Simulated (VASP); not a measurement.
# Density of states of ZnS

ZnS (space group P6₃mc, No. 186); a = 3.796 Å and c = 18.613 Å. Calculated in VASP with the AM05 functional (9 × 9 × 2 k-points). The cell was relaxed with AM05. Zero is the top of the valence band.

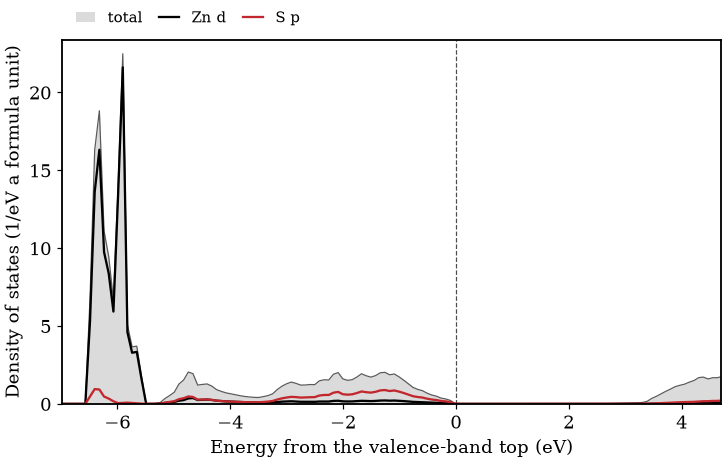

A gap of 2.21 eV parts the filled from the empty states on this mesh. From about −5.2 eV up to zero the filled states follow one another without a break and hold 6 electrons a formula unit; taken together they are mainly S p (about 35 %). Below them, between −6.5 and −5.6 eV, lie states for 10 electrons: mostly Zn d (about 90 %). AM05 puts such filled d levels too high, by one to three eV. The run's other about 2.1 electrons a formula unit lie deeper. Gaps from AM05 tend to fall short of measured ones. Just above the gap the states are so sparse that the curve seems empty up to about 3.4 eV. The curves by orbital and the shares of the total count only what lies inside spheres round the atoms; the rest lies between them. ZnS normally takes another structure (F4̄3m).

Measured cost: 67 s on 8 MPI ranks of Intel Xeon Platinum 8259CL at 2.50GHz (Skylake/Cascade Lake), shared host (VASP, SCF and DOS, AM05, ZnS, 12 atoms, k-mesh 9×9×2, cutoff 400 eV).
